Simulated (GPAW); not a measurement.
## Dielectric function and optical constants of GaN

Aim: the dielectric function of GaN, and the optical constants that follow from it.

Method: DFT, PBE, plane-wave PAW (GPAW data sets), scalar-relativistic, RPA, optical limit, in GPAW 26.7.0.

## 1. The structure

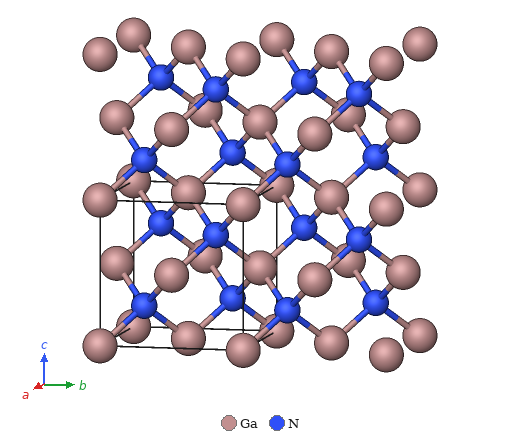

The starting structure, seen slightly off an axis (gallium pink, nitrogen blue). 1×2×2 cells are drawn. This picture shows the conventional cell, with its axes. Bonds to atoms that aren't drawn are left out. Some periodic images of atoms are drawn too.

## 2. Ground state

The self-consistent density comes first; it also tells whether there is a gap, which decides the occupations and the need for a Drude term.

This step: DFT, PBE, plane-wave PAW (GPAW data sets), scalar-relativistic, ground state (GPAW 26.7.0).

File gs.py:

```python
from ase import Atoms
from ase.dft.bandgap import bandgap
from gpaw import GPAW, PW, FermiDirac

atoms = Atoms(['Ga', 'N'],
              cell=[[0.000000000000, 2.253500607500, 2.253500607500],
                    [2.253500607500, 0.000000000000, 2.253500607500],
                    [2.253500607500, 2.253500607500, 0.000000000000]],
              scaled_positions=[[0.000000000000, 0.000000000000, 0.000000000000],
                                [0.250000000000, 0.250000000000, 0.250000000000]],
              pbc=[True, True, True])
atoms.calc = GPAW(mode=PW(500), xc='PBE', kpts={'size': (9, 9, 9), 'gamma': True},
                  occupations=FermiDirac(0.05), maxiter=150, txt='gs.txt')
print('energy (eV)', atoms.get_potential_energy())
print('Fermi level (eV)', atoms.calc.get_fermi_level())
print('valence electrons', atoms.calc.get_number_of_electrons())
print('gap (eV)', bandgap(atoms.calc, output=None)[0])
print('direct gap (eV)', bandgap(atoms.calc, direct=True, output=None)[0])
atoms.calc.write('gs.gpw')
```

Command:

```
OMP_NUM_THREADS=1 python gs.py
```

Numbers of over 12 decimals in the logs are rounded to 6 here.

What it wrote:

```text
__  _  _
 | _ |_)|_||  |
 |__||  | ||/\| - 26.7.0

Versions:
  Python: 3.12.14
  ASE:    3.29.0
  Numpy:  2.5.5
  Scipy:  1.18.1
  Libxc:  7.0.0

Input parameters:
  mode=PW(ecut=500.0),
  kpts=MonkhorstPack(size=(9, 9, 9), gamma=True),
  maxiter=150,
  occupations=Occupations(name='fermi-dirac', width=0.05, fixmagmom=False),
  xc=XC(name='PBE')

Diagonalizing LCAO Hamiltonian
Converting LCAO to pw mode

           N
       Ga

Atoms  # Å, Bohr magnetons
|   | symbol |        x |        y |        z |    initial magnetic moments |
| 0 |     Ga | 0.000000 | 0.000000 | 0.000000 | ( 0.0000,  0.0000,  0.0000) |
| 1 |      N | 1.126750 | 1.126750 | 1.126750 | ( 0.0000,  0.0000,  0.0000) |

Unit cell  # Å
| periodic |        x |        y |        z |  lengths |    angles |
|      yes | 0.000000 | 2.253501 | 2.253501 | 3.186931 | 60.000000 |
|      yes | 2.253501 | 0.000000 | 2.253501 | 3.186931 | 60.000000 |
|      yes | 2.253501 | 2.253501 | 0.000000 | 3.186931 | 60.000000 |

Number of symmetries: 24
Symmetry operations  # r_c * U_cc + t_c -> r_c
|    | kind |            matrix            |
|  0 |  E   |  1, 0, 0,  0, 1, 0,  0, 0, 1 |
|  1 |  σ   |  1, 0, 0,  0, 0, 1,  0, 1, 0 |
|  2 |  σ   |  1, 0,-1,  0, 1,-1,  0, 0,-1 |
|  3 |  C3  |  1, 0,-1,  0, 0,-1,  0, 1,-1 |
|  4 |  C3  |  1,-1, 0,  0,-1, 1,  0,-1, 0 |
|  5 |  σ   |  1,-1, 0,  0,-1, 0,  0,-1, 1 |
|  6 |  σ   |  0, 1, 0,  1, 0, 0,  0, 0, 1 |
|  7 |  C3  |  0, 1, 0,  0, 0, 1,  1, 0, 0 |
|  8 |  C2  |  0, 1,-1,  1, 0,-1,  0, 0,-1 |
|  9 |  S4  |  0, 1,-1,  0, 0,-1,  1, 0,-1 |
| 10 |  C3  |  0, 0, 1,  1, 0, 0,  0, 1, 0 |
| 11 |  σ   |  0, 0, 1,  0, 1, 0,  1, 0, 0 |
| 12 |  S4  |  0, 0,-1,  1, 0,-1,  0, 1,-1 |
| 13 |  C3  |  0, 0,-1,  0, 1,-1,  1, 0,-1 |
| 14 |  S4  |  0,-1, 1,  1,-1, 0,  0,-1, 0 |
| 15 |  C2  |  0,-1, 1,  0,-1, 0,  1,-1, 0 |
| 16 |  C3  |  0,-1, 0,  1,-1, 0,  0,-1, 1 |
| 17 |  S4  |  0,-1, 0,  0,-1, 1,  1,-1, 0 |
| 18 |  S4  | -1, 1, 0, -1, 0, 1, -1, 0, 0 |
| 19 |  C3  | -1, 1, 0, -1, 0, 0, -1, 0, 1 |
| 20 |  C3  | -1, 0, 1, -1, 1, 0, -1, 0, 0 |
| 21 |  S4  | -1, 0, 1, -1, 0, 0, -1, 1, 0 |
| 22 |  σ   | -1, 0, 0, -1, 1, 0, -1, 0, 1 |
| 23 |  C2  | -1, 0, 0, -1, 0, 1, -1, 1, 0 |

BZ-sampling:
  Number of BZ points: 729
  Number of IBZ points: 35

  Monkhorst-Pack size: [9, 9, 9]
  Monkhorst-Pack shift: [0, 0, 0]

K-points  # in reciprocal-cell coordinates
|     |                                coordinates |     weight |
|   0 | (  0.00000000,   0.00000000,   0.00000000) | 0.00137174 |
|   1 | (  0.11111111,   0.11111111,   0.00000000) | 0.00823045 |
|   2 | (  0.11111111,   0.11111111,   0.11111111) | 0.01097394 |
|   3 | (  0.22222222,   0.11111111,   0.11111111) | 0.01646091 |
|   4 | (  0.22222222,   0.22222222,   0.00000000) | 0.00823045 |
|   5 | (  0.22222222,   0.22222222,   0.11111111) | 0.03292181 |
|   6 | (  0.22222222,   0.22222222,   0.22222222) | 0.01097394 |
|   7 | (  0.33333333,   0.22222222,   0.11111111) | 0.03292181 |
|   8 | (  0.33333333,   0.22222222,   0.22222222) | 0.03292181 |
|   9 | (  0.33333333,   0.33333333,  -0.33333333) | 0.01646091 |
| ... |                                            |            |
|  34 | (  0.44444444,   0.44444444,   0.44444444) | 0.01097394 |

Plane wave coefficients: 592
Cutoff: 500.0 eV

Spin-components: 1 (collinear spins)
Bands:           8
Projectors:      10
Spin-degeneracy: 2
Datatype:        complex128

Parallelization:
  kpt:    1
  domain: 1
  band:   1

Density:
  Valence electrons: 8.0
  Components: 1
  Grid points: [18 18 18]
  Charge: 0.0  # |e|

Potential:
  Grid points: [18 18 18]

species:
  Ga:
    name:    Gallium
    id:
    Z:       31.0
    valence: 3
    core:    28
    charge:  0.0  # [|e|]
    compensation charges:
      type: gauss
      rc: 0.37  # [Å]
      lmax: 2
    cutoffs:
      filter: 2.06  # [Å]
      core: 4.17  # [Å]
    projectors
    | kind |    occ | energy [eV] | rcut [Å] |
    |   4s |  2.000 |      -8.945 |    1.164 |
    |   4p |  1.000 |      -2.580 |    1.164 |
    |    s |        |      18.266 |    1.164 |
    |    p |        |      24.631 |    1.164 |
    |    d |        |       0.000 |    1.164 |

    Using partial waves for Ga as LCAO basis

  N:
    name:    Nitrogen
    id:
    Z:       7.0
    valence: 5
    core:    2
    charge:  0.0  # [|e|]
    compensation charges:
      type: gauss
      rc: 0.18  # [Å]
      lmax: 2
    cutoffs:
      filter: 1.11  # [Å]
      core: 0.96  # [Å]
    projectors
    | kind |    occ | energy [eV] | rcut [Å] |
    |   2s |  2.000 |     -18.583 |    0.603 |
    |   2p |  3.000 |      -7.089 |    0.529 |
    |    s |        |       8.629 |    0.603 |
    |    p |        |      20.123 |    0.529 |
    |    d |        |       0.000 |    0.577 |

    Using partial waves for N as LCAO basis

Reference energy: -54366.393033  # eV

eigensolver:
  PPCG
  Converge bands: occupied
  niter=2

density mixing:
  MSR1-Mixer
  Pratt-step length: 0.05
  Maximum mixing coefficient: 0.75
  Old densities: 10
  SVD Regularization: 0.005
  Good broyden scale: 1.0
  Trust region scale: 1.0
  Backstep threshold: 4.0
  History deletion threshold: 6.0
  Fourier metric: weight=20.0, sigma=0.015

occupation numbers:
  Fermi-Dirac:
    width: 0.0500  # eV

poisson solver:
  ecut: 4000.0  # eV

xc functional:
  name: PBE with 2 nearest neighbor stencil

convergence criteria:
- Maximum [total energy] change in last 3 cyles: 0.0005 eV / valence electron
- Maximum integral of absolute [dens]ity change: 0.0001 electrons / valence electron
- Maximum integral of absolute [eigenst]ate change: 4e-08 eV^2 / valence electron
maximum number of iterations: 150

SCF iterations
|iter     |      energy | eigst |  dens |
|iter:   1||  -13.122840 | -0.35 |       |
|iter:   2||  -12.688250 | -1.86 | -0.58 |
|iter:   3||  -11.494507 | -0.51 | -0.63 |
|iter:   4||  -11.491735 | -2.93 | -1.30 |
|iter:   5||  -11.491688c| -3.47 | -1.58 |
|iter:   6||  -11.491707c| -5.30 | -2.84 |
|iter:   7||  -11.491721c| -6.08 | -3.17 |
|iter:   8||  -11.491721c| -7.87c| -4.30c|

Converged in 8 steps
SCF loop duration: 2.132 s (0.266 s/step)
Energy contributions relative to reference atoms: (reference = -54366.393033)

Energy contributions:
  Kinetic:          30.918047
  Coulomb:         -26.326780
  Zero:              0.000379
  External:          0.000000
  Xc:              -16.083367
  Entropy:          -0.000000
  Spinorbit:         0.000000
  ----------------------------
  Free energy:     -11.491721
  Extrapolated:    -11.491721

dipole moment: (-12.585783, -12.585783, -12.585783)  # |e|*Ang

Fermi level: 7.333
Eigenvalues  # (at kpt = [0.000, 0.000, 0.000])
| band index |      eig [eV] | occ [0-2] |
|          0 |        -9.534 |     2.000 |
|          1 |         6.454 |     2.000 |
|          2 |         6.454 |     2.000 |
|          3 |         6.454 |     2.000 |
|          4 |         8.163 |     0.000 |
|          5 |        16.806 |     0.000 |
|          6 |        16.806 |     0.000 |
|          7 |        16.806 |     0.000 |

Gap: 1.709 eV
Transition (v -> c):
  (s=0, k=0, n=3, [0.00, 0.00, 0.00]) -> (s=0, k=0, n=4, [0.00, 0.00, 0.00])
No difference between direct/indirect transitions

--- standard output ---
energy (eV) -11.491721
Fermi level (eV) 7.332939
valence electrons 8.0
gap (eV) 1.708825
direct gap (eV) 1.708825
```

Wall time 4.2 s (1 thread of Intel Xeon Gold 6455B (Sapphire Rapids), shared host); peak memory 0.12 GiB.

Numbers from this step:

* energy: -11.49 eV
* Fermi energy: 7.333 eV
* gap on the k-mesh: 1.709 eV
* direct gap on the mesh: 1.709 eV
* electrons: 8

There is a gap, 1.71 eV on this mesh (points off the mesh can give less), so no carriers' term is needed.

## 3. Bands for the response

The response needs many more empty bands than the density does.

This step: DFT, PBE, plane-wave PAW (GPAW data sets), scalar-relativistic, bands at fixed density (GPAW 26.7.0).

File nscf.py:

```python
from ase.dft.bandgap import bandgap
from gpaw import GPAW, FermiDirac

calc = GPAW('gs.gpw').fixed_density(kpts={'size': (13, 13, 13), 'gamma': True}, nbands=24, convergence={'bands': 18},
                                    occupations=FermiDirac(0.001), txt='nscf.txt')
print('gap (eV)', bandgap(calc, output=None)[0])
print('direct gap (eV)', bandgap(calc, direct=True, output=None)[0])
print('top band over the Fermi level (eV)', min(calc.get_eigenvalues(kpt=k)[17] for k in range(len(calc.get_ibz_k_points()))) - calc.get_fermi_level())
calc.write('full.gpw', mode='all')
```

Command:

```
OMP_NUM_THREADS=1 python nscf.py
```

What it wrote:

```text
Diagonalizing LCAO Hamiltonian
Converting LCAO to pw mode
convergence criteria:
- Maximum integral of absolute [eigenst]ate change: 4e-08 eV^2 / valence electron
maximum number of iterations: 150

SCF iterations
|iter     |      energy | eigst |  dens |
|iter:   1||             | +3.09 |       |
|iter:   2||             | +1.15 |       |
|iter:   3||             | -1.69 |       |
|iter:   4||             | -3.71 |       |
|iter:   5||             | -6.09 |       |
|iter:   6||             | -7.22 |       |
|iter:   7||             | -8.15c|       |
SCF steps: 7
  __  _  _
 | _ |_)|_||  |
 |__||  | ||/\| - 26.7.0

Versions:
  Python: 3.12.14
  ASE:    3.29.0
  Numpy:  2.5.5
  Scipy:  1.18.1
  Libxc:  7.0.0

Input parameters:
  mode=PW(ecut=500.0),
  convergence={'bands': 18},
  gpts=array([18, 18, 18]),
  kpts=MonkhorstPack(size=(13, 13, 13), gamma=True),
  maxiter=150,
  nbands=24,
  occupations=Occupations(name='fermi-dirac', width=0.001, fixmagmom=False),
  parallel={},
  xc=XC(name='PBE')

--- standard output ---
gap (eV) 1.708825
direct gap (eV) 1.708825
top band over the Fermi level (eV) 28.264770
```

It took 11 s on 1 thread; peak memory 0.16 GiB.

## 4. Dielectric function, RPA

Local fields let the induced charge screen the field inside the cell, which as a rule lowers ε, most along directions where the density is uneven.

This step: DFT, PBE, plane-wave PAW (GPAW data sets), scalar-relativistic, RPA, optical limit (GPAW 26.7.0).

File df.py:

```python
from gpaw.response.df import DielectricFunction

df = DielectricFunction('full.gpw', frequencies={'type': 'nonlinear', 'domega0': 0.03, 'omega2': 8},
                        ecut=50,
                        eta=0.15,
                        nbands=18,
                        txt='df.txt')
for direction in ['x']:
    df.get_dielectric_function(xc='RPA', direction=direction, filename=f'df_{direction}.csv')
```

Command:

```
OMP_NUM_THREADS=1 python df.py
```

What it wrote:

```text
Using integrator: PointIntegrator
NonLinearFrequencyDescriptor(from 0.000 to 49.084 eV, 463 points)
Nonperiodic BCs:  [False False False]
Using integrator: PointIntegrator
NonLinearFrequencyDescriptor(from 0.000 to 49.084 eV, 463 points)
Nonperiodic BCs:  [False False False]

Calculating chi0 body with:
    Ground state adapter containing:
    Number of spins: 1
    Number of kpoints: 2197
    Number of irreducible kpoints: 84
    Number of completely occupied states: 4
    Number of partially occupied states: 4

    Linear response parametrization:
    q_c: [0.0, 0.0, 0.0]
    Number of frequency points: 463
    Planewave cutoff: 50.0
    Number of bands: 18
    Number of planewaves: 15
    Broadening (eta): 0.15

Integrating chi0 body.

Symmetries of q_c:
    Direct symmetries (Uq -> q): 24
    Indirect symmetries (TUq -> q): 24
In total 48 allowed symmetries.

84 groups of equivalent kpoints. 96.176604% reduction.

Integral kind: spectral function

Calculating chi0 optical extensions with:
    Ground state adapter containing:
    Number of spins: 1
    Number of kpoints: 2197
    Number of irreducible kpoints: 84
    Number of completely occupied states: 4
    Number of partially occupied states: 4

    Linear response parametrization:
    Number of frequency points: 463
    Planewave cutoff: 50.0
    Number of bands: 18
    Number of planewaves: 15
    Broadening (eta): 0.15
Integrating chi0 head and wings.

Symmetries of q_c:
    Direct symmetries (Uq -> q): 24
    Indirect symmetries (TUq -> q): 24
In total 48 allowed symmetries.

84 groups of equivalent kpoints. 96.176604% reduction.

Integral kind: spectral function wings
```

Run time: 2.6 s. Hardware: 1 thread; peak memory 0.2 GiB.

Read-outs, printed or worked out from the files:

```
electronic dielectric constant ε∞, mean over x, y and z (by symmetry where fewer were run) : 5.821
main peak of Im epsilon, first axis                                                        : 7.172 eV
```

Some rows of df_x.csv (energy; Re and Im without local fields; Re and Im with them):

```text
0.000000, 6.015698, -0.000000, 5.821226, 0.000000
0.429336, 6.053230, 0.027276, 5.859170, 0.027597
0.878195, 6.187226, 0.068106, 5.994931, 0.069143
1.347938, 6.519115, 0.197462, 6.332826, 0.201818
1.840057, 6.350919, 0.629999, 6.154877, 0.647758
2.356191, 7.105132, 1.815056, 6.932037, 1.872961
2.898142, 6.556598, 1.253442, 6.343702, 1.303117
3.467895, 6.955223, 2.331631, 6.728199, 2.436202
4.067647, 6.423062, 1.664106, 6.105900, 1.736385
4.699832, 6.881619, 2.676614, 6.499999, 2.801933
5.367152, 7.639570, 4.080341, 7.134772, 4.239385
6.072622, 7.272778, 7.232219, 6.473505, 7.271480
6.819608, 4.656471, 7.974729, 4.034679, 7.559617
7.611886, 2.577954, 6.880807, 1.894486, 6.330979
8.453705, 1.867952, 3.368646, 0.932067, 2.864551
9.349861, 1.655037, 7.040136, 1.654466, 5.366526
10.305790, -0.473513, 5.198191, 0.078286, 4.200561
11.327680, -0.114534, 6.046370, 1.012223, 4.639482
12.422601, -3.055870, 3.573380, -2.098092, 4.378709
13.598673, -2.230352, 1.798084, -2.034608, 2.234865
```

The Im ε, E ∥ x has structure finer than the step of the table below, so its rows give means over 1 eV, whole bins alone (the curve runs from 0 to 14.0 eV). Peaks (eV: height): 3.6: 2.70, 6.1: 7.28, 7.2: 7.88, 9.6: 5.56, 11.9: 5.25.

Values under the direct gap are tails of Lorentzian lines. Im ε, E ∥ x against photon energy; means over each step:

| photon energy (eV) | Im ε, E ∥ x |
| --- | --- |
| 1 | 0.116 |
| 2 | 0.937 |
| 3 | 1.60 |
| 4 | 2.21 |
| 5 | 3.32 |
| 6 | 5.75 |
| 7 | 7.30 |
| 8 | 5.21 |
| 9 | 4.51 |
| 10 | 4.89 |
| 11 | 4.14 |
| 12 | 4.97 |
| 13 | 3.18 |

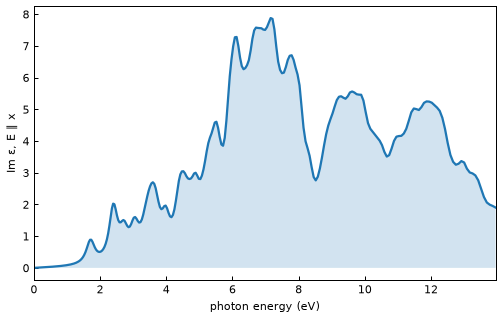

Im ε, E ∥ x, plotted against photon energy.

The Re ε, E ∥ x by photon energy:

| photon energy (eV) | Re ε, E ∥ x |
| --- | --- |
| 0 | 5.82 |
| 1 | 6.06 |
| 2 | 6.48 |
| 3 | 6.44 |
| 4 | 6.05 |
| 5 | 6.75 |
| 6 | 7.25 |
| 7 | 3.42 |
| 8 | -0.146 |
| 9 | 2.61 |
| 10 | -0.0976 |
| 11 | 0.868 |
| 12 | -0.692 |
| 13 | -1.77 |

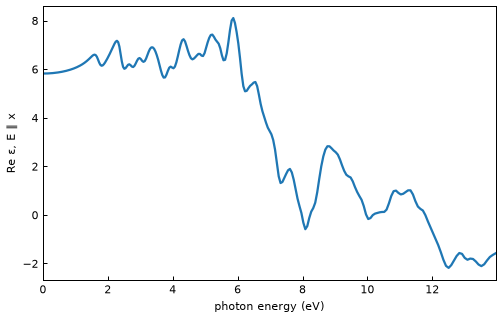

Re ε, E ∥ x against photon energy.

The reflectivity at normal incidence, E ∥ x has structure finer than the step of the table below, so its rows give means over 1 eV, whole bins alone (the curve runs from 0 to 14.0 eV). Peaks (eV: height): 7.3: 33.7, 8.0: 34.4, 10.0: 31.7, 12.5: 43.7, 13.6: 48.2.

The reflectivity at normal incidence, E ∥ x by photon energy; means over each step:

| photon energy (eV) | reflectivity at normal incidence, E ∥ x (%) |
| --- | --- |
| 1 | 18.0 |
| 2 | 19.6 |
| 3 | 19.7 |
| 4 | 20.4 |
| 5 | 23.1 |
| 6 | 27.7 |
| 7 | 31.4 |
| 8 | 29.2 |
| 9 | 22.5 |
| 10 | 29.2 |
| 11 | 24.6 |
| 12 | 35.3 |
| 13 | 42.0 |

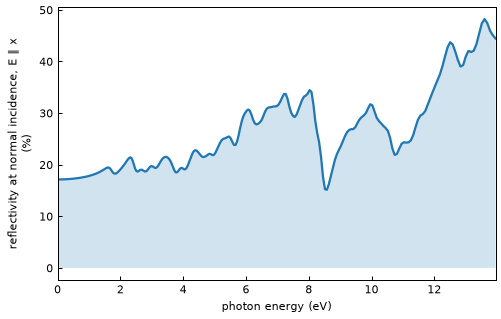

Reflectivity at normal incidence, E ∥ x against photon energy.

The Im ε, E ∥ x has structure finer than the step of the table below, so its rows give means over 1 eV, whole bins alone (the curve runs from 0 to 14.0 eV). Peaks (eV: height): without local fields 3.6: 2.57, 7.2: 8.46, 9.2: 7.22, 11.4: 6.21; with local fields 3.6: 2.70, 6.1: 7.28, 7.2: 7.88, 9.6: 5.56, 11.9: 5.25.

Values under the direct gap are tails of Lorentzian lines. Table of Im ε, E ∥ x by photon energy; means over each step:

| photon energy (eV) | without local fields | with local fields |
| --- | --- | --- |
| 1 | 0.113 | 0.116 |
| 2 | 0.909 | 0.937 |
| 3 | 1.54 | 1.60 |
| 4 | 2.11 | 2.21 |
| 5 | 3.18 | 3.32 |
| 6 | 5.76 | 5.75 |
| 7 | 7.75 | 7.30 |
| 8 | 5.72 | 5.21 |
| 9 | 5.94 | 4.51 |
| 10 | 6.11 | 4.89 |
| 11 | 5.27 | 4.14 |
| 12 | 4.94 | 4.97 |
| 13 | 2.68 | 3.18 |

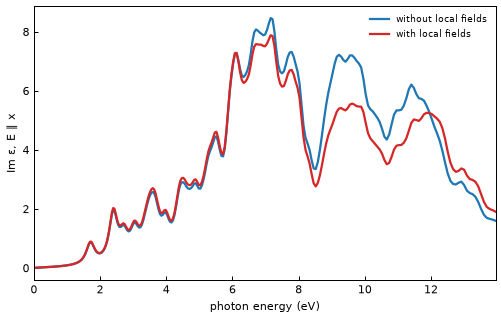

Im ε, E ∥ x, plotted against photon energy.

Table of refractive index n and extinction k by photon energy:

| photon energy (eV) | n | k |
| --- | --- | --- |
| 0 | 2.41 | 0 |
| 1 | 2.46 | 0.0177 |
| 2 | 2.55 | 0.0997 |
| 3 | 2.55 | 0.302 |
| 4 | 2.49 | 0.386 |
| 5 | 2.65 | 0.529 |
| 6 | 2.93 | 1.16 |
| 7 | 2.42 | 1.56 |
| 8 | 1.70 | 1.74 |
| 9 | 2.01 | 1.20 |
| 10 | 1.57 | 1.60 |
| 11 | 1.60 | 1.30 |
| 12 | 1.51 | 1.73 |
| 13 | 0.999 | 1.66 |

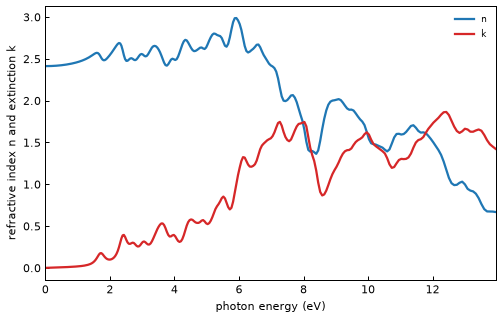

Refractive index n and extinction k, plotted against photon energy.

From ε follow the optical constants at some laser and lamp lines:

| wavelength (nm) | n | k | R (%) | 1/α |
| --- | --- | --- | --- | --- |
| 1550 | 2.44 | 0.012 | 17.5 | 10 µm |
| 1064 | 2.48 | 0.025 | 18.1 | 3.4 µm |
| 633 | 2.53 | 0.100 | 18.8 | 502 nm |
| 532 | 2.68 | 0.317 | 21.4 | 134 nm |
| 450 | 2.49 | 0.292 | 18.8 | 122 nm |
| 405 | 2.54 | 0.315 | 19.5 | 102 nm |
| 308 | 2.49 | 0.377 | 19.1 | 65 nm |

Below the direct gap, k and the depth come from the tails of the Lorentzian lines, not from transitions.

Rows near the edge hang on the gap, which this functional as a rule makes too small, and phonon-assisted absorption is left out.

## 5. Outcome

```
electronic dielectric constant ε∞, mean over x, y and z (by symmetry where fewer were run) (RPA) : 5.82
main peak of Im epsilon, first axis                                                              : 7.17 eV
```

What this shows: At this level (PBE, RPA) GaN has ε∞ = 5.82 and n = 2.44 at 1550 nm, and Im ε peaks at 7.2 eV. On the mesh the gap is 1.71 eV and the least direct gap 1.71 eV. Local fields change the static value along x from 6.02 to 5.82 (-3 %). Distinct maxima of Im ε, read by a parabola through the highest points, lie at 6.10 eV (7.3), 7.17 eV (7.9), 7.76 eV (6.7) and 9.62 eV (5.6). Excitons and phonon-assisted transitions are missing; PBE gaps are as a rule too small, which pulls the onset down and ε∞ up. The sum runs over mesh points, so small or evenly spaced maxima can still be ripples of the mesh.

[Machine, clock and banner lines and Python warnings are left out of the logs.]

[Logs are printed without paths, hosts, clocks, repeated set-up lines and the standing remarks that a program may print on its own settings, such as how far it seeks lower states.]

[Hosts, paths, dates, database ids (printed as entryN), source tags and the programs' standing remarks are cut or masked in the printed files.]
